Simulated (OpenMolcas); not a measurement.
Run report: Ni⁴⁺, multiconfigurational calculation

Ni⁴⁺, among 6 point charges of −2.2 e at 1.8 Å, octahedron (Oh), whose field is part of the energies. Computed at this level: state-averaged SS-CASPT2, IPEA shift 0.25, imaginary shift 0.1 hartree, closed shells 3s 3p correlated, active space 6 electrons in the shell 3d, basis ANO-RCC-VDZP, DKH2 scalar Hamiltonian, spin-orbit coupling by RASSI with atomic mean-field integrals (OpenMolcas).

**Input**
```
&GATEWAY
Coord
1

Ni 0.0 0.0 0.0
Basis=ANO-RCC-VDZP
Group=XYZ
NoMove
AngMom=0.0 0.0 0.0
AMFI
XField
3 Angstrom 0
1.800000 0.000000 0.000000 -2.200000
0.000000 1.800000 0.000000 -2.200000
0.000000 0.000000 1.800000 -2.200000
&SEWARD
&RASSCF
FileOrb=start.orb
Symmetry=1
Spin=5
nActEl=6 0 0
Inactive=3 6
Ras2=5 0
CIRoot=5 5 1
SDav=5
CIMx=300
Iter=120 100
PrWF=0.3
OrbListing=Nothing
MaxOrb=0
>>> COPY $Project.JobIph JOB001
&RASSCF
FileOrb=start.orb
Symmetry=1
Spin=3
nActEl=6 0 0
Inactive=3 6
Ras2=5 0
CIRoot=45 45 1
SDav=45
CIMx=300
Iter=120 100
PrWF=0.3
OrbListing=Nothing
MaxOrb=0
>>> COPY $Project.JobIph JOB002
&RASSCF
FileOrb=start.orb
Symmetry=1
Spin=1
nActEl=6 0 0
Inactive=3 6
Ras2=5 0
CIRoot=50 50 1
SDav=50
CIMx=300
Iter=120 100
PrWF=0.3
OrbListing=Nothing
MaxOrb=0
>>> COPY $Project.JobIph JOB003
&RASSI
NrOfJobIphs=3 5 45 50
1 2 3 4 5
1 2 3 4 5 6 7 8 9 10 11 12 13 14 15 16 17 18 19 20 21 22 23 24 25 26 27
28 29 30 31 32 33 34 35 36 37 38 39 40 41 42 43 44 45
1 2 3 4 5 6 7 8 9 10 11 12 13 14 15 16 17 18 19 20 21 22 23 24 25 26 27
28 29 30 31 32 33 34 35 36 37 38 39 40 41 42 43 44 45 46 47 48 49 50
IphNames
JOB001
JOB002
JOB003
EJob
SpinOrbit
DIPRint=1.0
SOCoupling=1000.0
Subsets=2
Property=9
'ANGMOM' 1 'ANGMOM' 2 'ANGMOM' 3 'MLTPL  1' 1 'MLTPL  1' 2 'MLTPL  1' 3
'AMFI' 1 'AMFI' 2 'AMFI' 3
SOProperty=3
'ANGMOM' 1 'ANGMOM' 2 'ANGMOM' 3
>>> COPY JOB001 $Project.JobIph
&CASPT2
Multistate=5 1 2 3 4 5
NoMult
Frozen=2 3
IPEA=0.25
Imaginary=0.1
MaxIter=60
WThr=0.0 0.3 0.05
PrWF=0.5
NoMix
>>> COPY JOB002 $Project.JobIph
&CASPT2
Multistate=45 1 2 3 4 5 6 7 8 9 10 11 12 13 14 15 16 17 18 19 20 21 22
23 24 25 26 27 28 29 30 31 32 33 34 35 36 37 38 39 40 41 42 43 44 45
NoMult
Frozen=2 3
IPEA=0.25
Imaginary=0.1
MaxIter=60
WThr=0.0 0.3 0.05
PrWF=0.5
NoMix
>>> COPY JOB003 $Project.JobIph
&CASPT2
Multistate=50 1 2 3 4 5 6 7 8 9 10 11 12 13 14 15 16 17 18 19 20 21 22
23 24 25 26 27 28 29 30 31 32 33 34 35 36 37 38 39 40 41 42 43 44 45 46
47 48 49 50
NoMult
Frozen=2 3
IPEA=0.25
Imaginary=0.1
MaxIter=60
WThr=0.0 0.3 0.05
PrWF=0.5
NoMix
```

The file start.orb holds starting orbitals from an earlier step. A driver script formed the levels outside the program, from RASSI's spin-orbit matrix and the CASPT2 energies (for multi-state variants, the effective Hamiltonian), averaged over the components of each term or state. The log and the time are those of the CASPT2 step.

Hardware: 1 thread of Arm Neoverse V1, 24 GiB of memory available, shared host.

Launched with:
```bash
OMP_NUM_THREADS=1 MOLCAS_MEM=1689 MOLCAS_PROJECT=a pymolcas a.inp > a.log  # once for each step of the input, in one work folder
```

**Log (extracts)**
```
--- CASPT2 ---
Orbital specifications:
      -----------------------

      Symmetry species                           1   2
                                                ag  au
      Frozen orbitals                            2   3
      Inactive orbitals                          1   3
      Active orbitals                            5   0
      Secondary orbitals                         7  13
      Deleted orbitals                           0   0
      Number of basis functions                 15  19
Type of calculation                        SS-CASPT2
      Fock operator                              state-specific
      IPEA shift                                 0.25
      Real shift                                 0.00
      Imaginary shift                            0.10
      The input orbitals will be transformed to quasi-canonical
Reference energy:       -1530.5352047476
      E2 (Non-variational):      -0.2970944845
      Shift correction:          -0.0000543261
      E2 (Variational):          -0.2971488106
      Total energy:           -1530.8323535582
      Residual norm:              0.0000005882
      Reference weight:           0.96442
      Contributions to the CASPT2 correlation energy
      Active & Virtual Only:         -0.0858252396
      One Inactive Excited:          -0.1477050456
      Two Inactive Excited:          -0.0635641993
Reference energy:       -1530.5352047476
      E2 (Non-variational):      -0.2970930657
      Shift correction:          -0.0000542003
      E2 (Variational):          -0.2971472660
      Total energy:           -1530.8323520136
      Residual norm:              0.0000005459
      Reference weight:           0.96443
      Contributions to the CASPT2 correlation energy
      Active & Virtual Only:         -0.0858238033
      One Inactive Excited:          -0.1477050532
      Two Inactive Excited:          -0.0635642092
::    CASPT2 Root  1     Total energy:  -1530.83235356
::    CASPT2 Root  2     Total energy:  -1530.83235201
::    CASPT2 Root  3     Total energy:  -1530.83235472
::    CASPT2 Root  4     Total energy:  -1530.81068525
::    CASPT2 Root  5     Total energy:  -1530.81067680
--- CASPT2 ---
Orbital specifications:
      -----------------------

      Symmetry species                           1   2
                                                ag  au
      Frozen orbitals                            2   3
      Inactive orbitals                          1   3
      Active orbitals                            5   0
      Secondary orbitals                         7  13
      Deleted orbitals                           0   0
      Number of basis functions                 15  19
Type of calculation                        SS-CASPT2
      Fock operator                              state-specific
      IPEA shift                                 0.25
      Real shift                                 0.00
      Imaginary shift                            0.10
      The input orbitals will be transformed to quasi-canonical
Reference energy:       -1530.4095279528
      E2 (Non-variational):      -0.3021185796
      Shift correction:          -0.0000533166
      E2 (Variational):          -0.3021718963
      Total energy:           -1530.7116998491
      Residual norm:              0.0000001238
      Reference weight:           0.96405
      Contributions to the CASPT2 correlation energy
      Active & Virtual Only:         -0.0861804237
      One Inactive Excited:          -0.1548561159
      Two Inactive Excited:          -0.0610820400
Reference energy:       -1530.4095279528
      E2 (Non-variational):      -0.3014253122
      Shift correction:          -0.0000529045
      E2 (Variational):          -0.3014782168
      Total energy:           -1530.7110061696
      Residual norm:              0.0000001331
      Reference weight:           0.96423
      Contributions to the CASPT2 correlation energy
      Active & Virtual Only:         -0.0859430960
      One Inactive Excited:          -0.1544964428
      Two Inactive Excited:          -0.0609857734
::    CASPT2 Root  1     Total energy:  -1530.71169985
::    CASPT2 Root  2     Total energy:  -1530.71100617
::    CASPT2 Root  3     Total energy:  -1530.71194709
::    CASPT2 Root  4     Total energy:  -1530.70335962
::    CASPT2 Root  5     Total energy:  -1530.70308209
::    CASPT2 Root  6     Total energy:  -1530.70341900
::    CASPT2 Root  7     Total energy:  -1530.70041098
::    CASPT2 Root  8     Total energy:  -1530.69974037
::    CASPT2 Root  9     Total energy:  -1530.70026180
::    CASPT2 Root 10     Total energy:  -1530.69064881
::    CASPT2 Root 11     Total energy:  -1530.69048223
::    CASPT2 Root 12     Total energy:  -1530.69642297
::    CASPT2 Root 13     Total energy:  -1530.69641128
::    CASPT2 Root 14     Total energy:  -1530.69637671
::    CASPT2 Root 15     Total energy:  -1530.68607812
::    CASPT2 Root 16     Total energy:  -1530.68614515
::    CASPT2 Root 17     Total energy:  -1530.68612015
::    CASPT2 Root 18     Total energy:  -1530.68158049
::    CASPT2 Root 19     Total energy:  -1530.67602661
::    CASPT2 Root 20     Total energy:  -1530.67620089
::    CASPT2 Root 21     Total energy:  -1530.67728029
::    CASPT2 Root 22     Total energy:  -1530.67549288
::    CASPT2 Root 23     Total energy:  -1530.67545749
::    CASPT2 Root 24     Total energy:  -1530.67536829
::    CASPT2 Root 25     Total energy:  -1530.66371603
::    CASPT2 Root 26     Total energy:  -1530.66383747
::    CASPT2 Root 27     Total energy:  -1530.65533562
::    CASPT2 Root 28     Total energy:  -1530.65172852
::    CASPT2 Root 29     Total energy:  -1530.65173795
::    CASPT2 Root 30     Total energy:  -1530.65169923
--- CASPT2 ---
Orbital specifications:
      -----------------------

      Symmetry species                           1   2
                                                ag  au
      Frozen orbitals                            2   3
      Inactive orbitals                          1   3
      Active orbitals                            5   0
      Secondary orbitals                         7  13
      Deleted orbitals                           0   0
      Number of basis functions                 15  19
Type of calculation                        SS-CASPT2
      Fock operator                              state-specific
      IPEA shift                                 0.25
      Real shift                                 0.00
      Imaginary shift                            0.10
      The input orbitals will be transformed to quasi-canonical
Reference energy:       -1530.3571156652
      E2 (Non-variational):      -0.2970645878
      Shift correction:          -0.0000481128
      E2 (Variational):          -0.2971127007
      Total energy:           -1530.6542283658
      Residual norm:              0.0000009623
      Reference weight:           0.96586
      Contributions to the CASPT2 correlation energy
      Active & Virtual Only:         -0.0849895494
      One Inactive Excited:          -0.1507541695
      Two Inactive Excited:          -0.0613208689
Reference energy:       -1530.3470321506
      E2 (Non-variational):      -0.3017843321
      Shift correction:          -0.0000525487
      E2 (Variational):          -0.3018368808
      Total energy:           -1530.6488690314
      Residual norm:              0.0000000875
      Reference weight:           0.96429
      Contributions to the CASPT2 correlation energy
      Active & Virtual Only:         -0.0856070794
      One Inactive Excited:          -0.1574403523
      Two Inactive Excited:          -0.0587369003
::    CASPT2 Root  1     Total energy:  -1530.65422837
::    CASPT2 Root  2     Total energy:  -1530.64886903
::    CASPT2 Root  3     Total energy:  -1530.64781397
::    CASPT2 Root  4     Total energy:  -1530.64837738
::    CASPT2 Root  5     Total energy:  -1530.63809672
::    CASPT2 Root  6     Total energy:  -1530.63823440
::    CASPT2 Root  7     Total energy:  -1530.63815590
::    CASPT2 Root  8     Total energy:  -1530.63151958
::    CASPT2 Root  9     Total energy:  -1530.63141244
::    CASPT2 Root 10     Total energy:  -1530.63189837
::    CASPT2 Root 11     Total energy:  -1530.62415202
::    CASPT2 Root 12     Total energy:  -1530.62374720
::    CASPT2 Root 13     Total energy:  -1530.62407949
::    CASPT2 Root 14     Total energy:  -1530.62333312
::    CASPT2 Root 15     Total energy:  -1530.62671158
::    CASPT2 Root 16     Total energy:  -1530.62676353
::    CASPT2 Root 17     Total energy:  -1530.62674534
::    CASPT2 Root 18     Total energy:  -1530.61469216
::    CASPT2 Root 19     Total energy:  -1530.61475557
::    CASPT2 Root 20     Total energy:  -1530.60888772
::    CASPT2 Root 21     Total energy:  -1530.60889123
::    CASPT2 Root 22     Total energy:  -1530.60895341
::    CASPT2 Root 23     Total energy:  -1530.59587354
::    CASPT2 Root 24     Total energy:  -1530.60468980
::    CASPT2 Root 25     Total energy:  -1530.60467432
::    CASPT2 Root 26     Total energy:  -1530.60466524
::    CASPT2 Root 27     Total energy:  -1530.58391929
::    CASPT2 Root 28     Total energy:  -1530.58392508
::    CASPT2 Root 29     Total energy:  -1530.55396040
::    CASPT2 Root 30     Total energy:  -1530.54809949
```

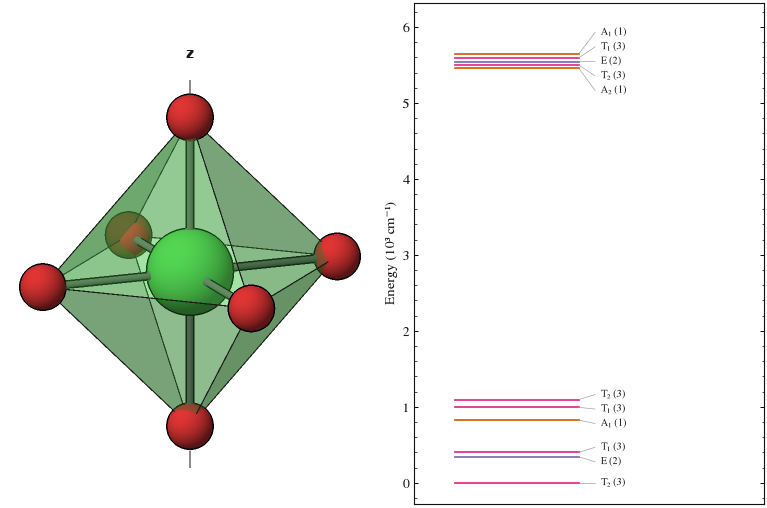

Ni⁴⁺ (3d⁶) among 6 point charges of −2.2 e at 1.8 Å, arranged as: octahedron (Oh), with its levels. Labels give the representation in O, Td, D4 or D3 as the site allows (double group for half-integer spin) where it could be assigned and, in brackets, the degeneracy; spin-free states, where drawn, share the zero of the spin-orbit levels. The ground level is T₂, 3-fold degenerate, 100 % from states of spin multiplicity 5. The next level lies at 344 cm⁻¹ (E).

**Key numbers**

| quantity | value |
| --- | --- |
| outcome | converged; degenerate states are split by up to 275 cm⁻¹ |
| energy of the lowest spin-free term | −1530.83235 hartree |
| energy of the lowest spin-orbit level | −1530.83581 hartree |
| CASPT2 correlation energy | −0.2971 hartree |
| largest spread among components of a term | 275.2 cm⁻¹ |
| lowest reference weight | 0.955 |
| wall time | 6.8 s |

**Remarks**

The components of ³T1, which symmetry makes degenerate, are split by 275 cm⁻¹ in CASPT2, and those of 13 more by over 50 cm⁻¹. This is an artefact; the levels of such states rest on averages and are uncertain by about as much. To bear in mind: point charges lack covalency, field too small at true ligand charges; small active space favours high spin, ground spin may be wrong.
